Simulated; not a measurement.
# TiO2 (P4_2/mnm): SCF with some post-processing

The task is an SCF with some post-processing, for TiO2 (P4_2/mnm).

Program: an electronic-structure code, driven from Python. Level of theory: DFT PBEsol+D3(BJ), plane waves, PAW. These are calculated values, not measurements.

**The experiment to reproduce.**

“Shallow Valence Band of Rutile GeO2 and P-type Doping”, 2020, arxiv:2011.08928 quotes, for a bulk crystal of TiO2 at 1.6 K: band gap 3.03 eV (direct).

The results are compared with them further down.

## 1. Starting point

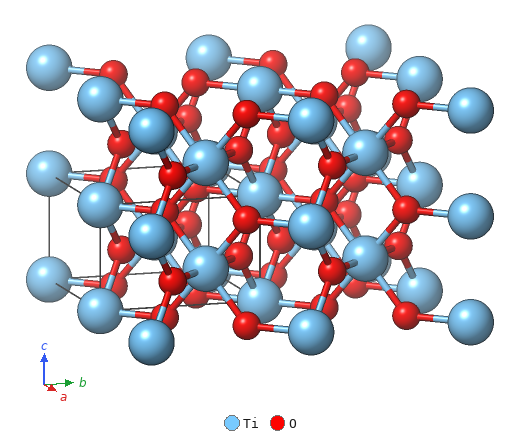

The starting structure, viewed slightly off an axis; titanium blue, oxygen red. 2×2×2 cells are drawn. Atoms on cell faces are repeated.

The script holds or builds the structure itself.

## 2. The script

File survey.py:

```python
"""Bonding analysis of TiO2."""

from pathlib import Path
import itertools
import warnings

import dft as az
import matplotlib.pyplot as plt
import numpy as np


def main() -> None:
    warnings.simplefilter("ignore", az.DeckWarning)

    vectors = np.array([
        [4.5922, 0.0, 0.0],
        [0.0, 4.5922, 0.0],
        [0.0, 0.0, 2.9574],
    ])
    structure = (
        az.Lattice.of(vectors)
        .atom("Ti", (0.0, 0.0, 0.0))
        .atom("Ti", (0.5, 0.5, 0.5))
        .atom("O", (0.30496, 0.30496, 0.0))
        .atom("O", (0.19504, 0.80496, 0.5))
        .atom("O", (0.69504, 0.69504, 0.0))
        .atom("O", (0.80496, 0.19504, 0.5))
    )

    base = (
        structure.calculation()
        .functional("pbesol", dispersion="d3bj")
        .kpoints(5, 5, 7)
        .occupations("Fixed")
        .scf(algorithm="direct_min")
        .compute(density=True, electron_localization_function=True, output_files={"volumetric_format": "npy"}, band_table=True, stress=True, density_of_states={"energy_step": 0.05, "method": "smearing", "broadening_width": 0.1, "projected": True})
    )
    history = []
    res = base.session().plan().execute(on_event=lambda event: history.append(event["data"]["dr2_ev"]) if event["event"] == "scf_iter" else None)
    data = res.report
    print("density residual by iteration (eV):", " ".join(f"{value:.1e}" for value in history[:40]))

    energy = data["free_energy_ev"]
    print("TiO2: {:.6f} eV = {:.6f} Ry = {:.6f} Ha".format(energy, energy / 13.605693, energy / 27.211386))
    print("Fermi level {:.4f} eV, {} k-points, {} symmetry operations".format(data["fermi_energy_ev"], data["n_kpoints"], data["n_symmetry_ops"]))

    # ELF is 0.5 in a uniform gas and nears 1 where pairs localise
    folder = Path(res.write_results("elf"))
    elf = np.load(folder / "elf.npy")
    peak = np.unravel_index(elf.argmax(), elf.shape)
    print(f"largest ELF {elf.max():.3f} at grid fractions", np.round(np.array(peak) / elf.shape, 3))
    for level in (0.2, 0.5, 0.7, 0.8, 0.9):
        print(f"share of the cell with ELF over {level}: {np.mean(elf > level):.3f}")

    # band edges over the mesh points; the true edges can lie between them
    levels = np.array(data["eigenvalues_ev"])
    filled = round(data["n_electrons"] / 2)
    top, bottom = levels[:, filled - 1], levels[:, filled]
    print("top of band", filled, "at k =", data["kpoints_frac"][top.argmax()], f"{top.max():.4f} eV")
    print("bottom of band", filled + 1, "at k =", data["kpoints_frac"][bottom.argmin()], f"{bottom.min():.4f} eV")
    print(f"gap by band count {bottom.min() - top.max():.3f} eV, least direct gap {(bottom - top).min():.3f} eV")

    # principal values and the von Mises stress of the deviator
    principal = np.linalg.eigvalsh(np.array(data["stress_gpa"]))
    mises = np.sqrt(0.5 * sum((principal[i] - principal[i - 1]) ** 2 for i in range(3)))
    print("principal stresses (GPa, compression positive):", np.round(principal, 3))
    print(f"mean {principal.mean():.3f} GPa, von Mises {mises:.3f} GPa, PV = {principal.mean() * data['setup']['cell_volume_ang3'] / 160.21766:.4f} eV")

    # valence electrons inside a sphere about each atom
    rho = res.density()
    total = sum(channel.density_e_per_ang3 for channel in rho.channels[:2])
    grid_cell = np.asarray(rho.fft_grid_basis) @ res.lattice.cell_ang
    mesh = np.stack(np.meshgrid(*[np.arange(n) / n for n in rho.dims], indexing="ij"), axis=-1)
    for site in res.lattice.sites:
        offset = mesh - site.position_ang @ np.linalg.inv(grid_cell)
        offset -= offset.round()
        distance = np.min([np.linalg.norm((offset + shift) @ grid_cell, axis=-1) for shift in itertools.product((-1, 0, 1), repeat=3)], axis=0)
        inside = [total[distance < radius].sum() * rho.cell_volume_ang3 / total.size for radius in (0.8, 1.0, 1.2)]
        print(site.symbol, "electrons within 0.8, 1.0, 1.2 A:", np.round(inside, 2))

    dos = res.density_of_states()
    energy = np.asarray(dos.energies_ev) - dos.fermi_ev
    projected = res.projected_density_of_states()
    fig, ax = plt.subplots(figsize=(5, 3.4))
    for name in sorted({site.species for site in projected.sites}):
        curve = sum(np.sum(part.g_bin_mean_per_ev, axis=0) for site in projected.sites if site.species == name for shell in site.shells for part in shell.curves)
        ax.plot(energy, curve, label=name)
        window = (energy > -4) & (energy <= 0)
        print(f"{name}: {curve[window].sum() * (energy[1] - energy[0]):.3f} projected states in the 4 eV under E_F")
    ax.set(xlim=(-8, 6), xlabel="E - E_F (eV)", ylabel="states/eV")
    ax.legend()
    fig.savefig("pdos.png", dpi=100)


if __name__ == "__main__":
    main()
```

## 3. The input behind the calls

The engine receives this input:

```yaml
crystal:
  lattice:
    - [4.5922, 0.0, 0.0]
    - [0.0, 4.5922, 0.0]
    - [0.0, 0.0, 2.9574]
  atoms:
    - { symbol: Ti, position: [0.0, 0.0, 0.0] }
    - { symbol: Ti, position: [0.5, 0.5, 0.5] }
    - { symbol: O, position: [0.30496, 0.30496, 0.0] }
    - { symbol: O, position: [0.19504, 0.80496, 0.5] }
    - { symbol: O, position: [0.69504, 0.69504, 0.0] }
    - { symbol: O, position: [0.80496, 0.19504, 0.5] }
kpoints:
  mp_grid:
    grid: [5, 5, 7]
hamiltonian:
  xc: pbesol
  dispersion: d3bj
scf:
  algorithm: direct_min
  occupations:
    method: fixed
output:
  write_density: true
  volumetric_format: npy
  elf: true
  dos:
    de: 0.05
    method:
      smearing:
        sigma: 0.1
    projected: true
  stress: true
  eigenvalues: true
```

## 4. The run

Launch:

```bash
$ python survey.py
```

The log of the run:

```text
density residual by iteration (eV): 2.0e-01 2.2e-01 3.6e-04 5.7e-06 3.1e-08
TiO2: -7200.881597 eV = -529.255040 Ry = -264.627520 Ha
Fermi level 9.0306 eV, 24 k-points, 16 symmetry operations
largest ELF 0.832 at grid fractions [0.25  0.188 0.   ]
share of the cell with ELF over 0.2: 0.504
share of the cell with ELF over 0.5: 0.294
share of the cell with ELF over 0.7: 0.155
share of the cell with ELF over 0.8: 0.068
share of the cell with ELF over 0.9: 0.000
top of band 24 at k = [0.0, 0.0, 0.0] 9.0306 eV
bottom of band 25 at k = [0.0, 0.0, 0.0] 10.8936 eV
gap by band count 1.863 eV, least direct gap 1.863 eV
principal stresses (GPa, compression positive): [-6.417 -4.299 -4.299]
mean -5.005 GPa, von Mises 2.117 GPa, PV = -1.9483 eV
Ti electrons within 0.8, 1.0, 1.2 A: [ 7.97  9.11 10.22]
Ti electrons within 0.8, 1.0, 1.2 A: [ 7.97  9.11 10.22]
O electrons within 0.8, 1.0, 1.2 A: [4.9  6.   6.89]
O electrons within 0.8, 1.0, 1.2 A: [4.9  6.   6.89]
O electrons within 0.8, 1.0, 1.2 A: [4.9  6.   6.89]
O electrons within 0.8, 1.0, 1.2 A: [4.9  6.   6.89]
O: 14.085 projected states in the 4 eV under E_F
Ti: 2.424 projected states in the 4 eV under E_F
```

It took 9.5 s on 1 thread of Arm Neoverse V1, shared host; peak memory 0.48 GiB.

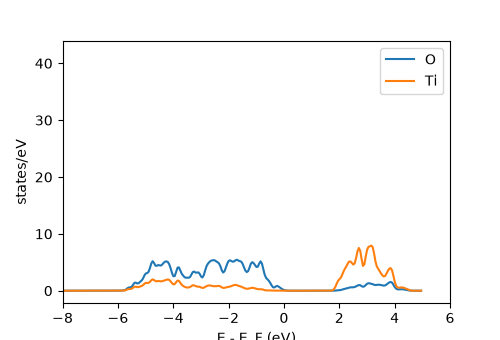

pdos.png, as the script drew it.

Lines on the test bed's own set-up are left out of the output.

## 5. What the engine kept of the run

From the engine's report, whether the script printed it or not:

| item | value |
| --- | --- |
| SCF cycles in all | 5 |
| k-points solved | 24 |
| plane waves | 1217 |
| bands | 30 |
| valence electrons | 48 |
| free energy (eV) | -7200.88160 |
| Fermi level (eV) | 9.031 |
| lowest empty less highest filled level on the mesh, by band count (eV) | 1.863 |
| pressure (GPa; positive when compressed) | -5.01 |

## 6. Density of states

From dos.tsv among the run's results, states per cell in windows of 2 eV from the Fermi level (on a coarse mesh the curve is spiky, and it ends where the bands solved end):

| from | to | states |
| --- | --- | --- |
| -10 | -8 | 0.00 |
| -8 | -6 | 0.00 |
| -6 | -4 | 7.36 |
| -4 | -2 | 8.96 |
| -2 | 0 | 7.67 |
| 0 | 2 | 0.22 |
| 2 | 4 | 11.31 |

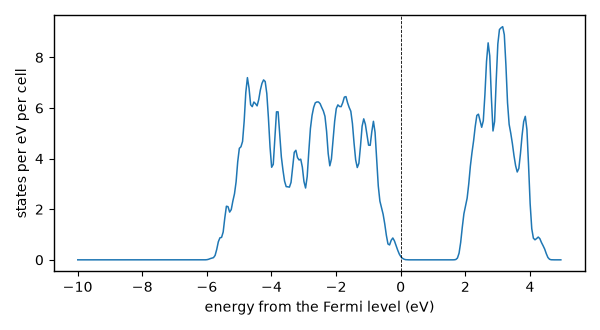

Density of states.

## 7. Real-space pictures

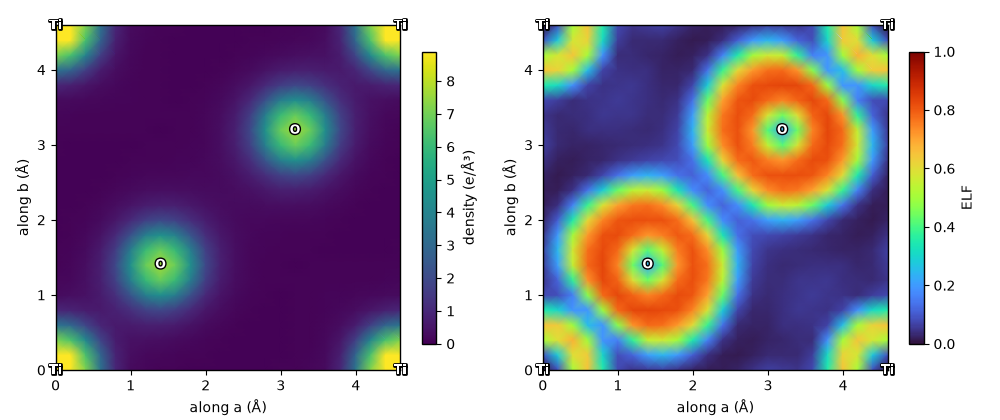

Density (left) and ELF (right) in a lattice plane of the grid's cell (edges 4.59 and 4.59 Å, at 0.000 of the third edge), which holds Ti and O. Only atoms in the plane are labelled; the density scale stops at 8.90 e/Å³. Both are smooth fields of the valence electrons: close to the nuclei they are not physical.

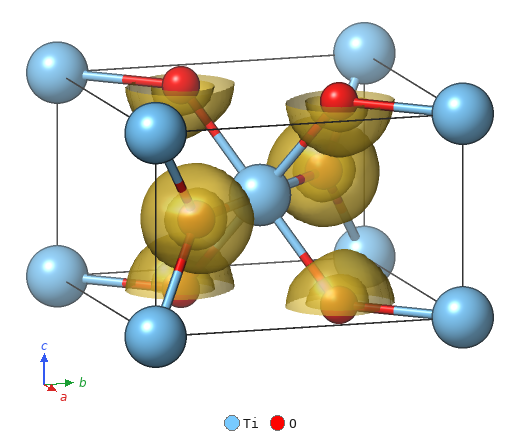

Surface of ELF = 0.77, drawn in one cell.

Maxima of ELF outside the ion cores: 0.83 in the shell around O, 0.6 Å from O.

## 8. What came out

```
                     quantity                               value
                  free energy  -7200.8816 eV (-1200.1469 eV/atom)
              gap on the mesh                             1.86 eV
                     pressure                           -5.01 GPa
highest ELF outside the cores         0.83, in the shell around O
```

What this shows: On the mesh the gap is 1.86 eV; the true edges may lie between its points. A measured gap of TiO2 is 3.03 eV (direct; 1.6 K; quoted in “Shallow Valence Band of Rutile GeO2 and P-type Doping”, 2020, arxiv:2011.08928); the calculated 1.86 eV misses it by -38.5 %. 3 values of this kind are on record in papers (3.02 to 3.05 eV); this one was drawn at random among those near their median. Semilocal functionals underestimate gaps, which is the main cause of such a shortfall; excitons and temperature, left out, lower measured gaps and so can't explain it. The pressure of -5.0 GPa means that the cell would shrink if relaxed at this level. What to keep in mind:
- No spin polarisation was allowed.
- Along an axis with an odd division the mesh misses the point at one half; a gap read on a finite mesh is an upper bound on this functional's gap.
- Only differences from the Fermi energy are physical; the zero of the scale is a convention.
- Projections exist only for the shells that the potentials hold, some of them semicore, and samples at single energies can miss narrow peaks.
- The crystal has a gap of about 1.86 eV on the mesh; any density of states at or just above the Fermi level is the tail of the broadening.
- The fields are valence quantities on the plane-wave grid; their values near the nuclei depend on the potentials.
- At these settings the cell as given stands under about -5 GPa, so it isn't at this functional's equilibrium volume.
- Gaps and levels are Kohn-Sham values on a finite set of k-points.
- The computed bands are complete only to about 3.4 eV above the Fermi level; beyond that the density of states is undercounted.
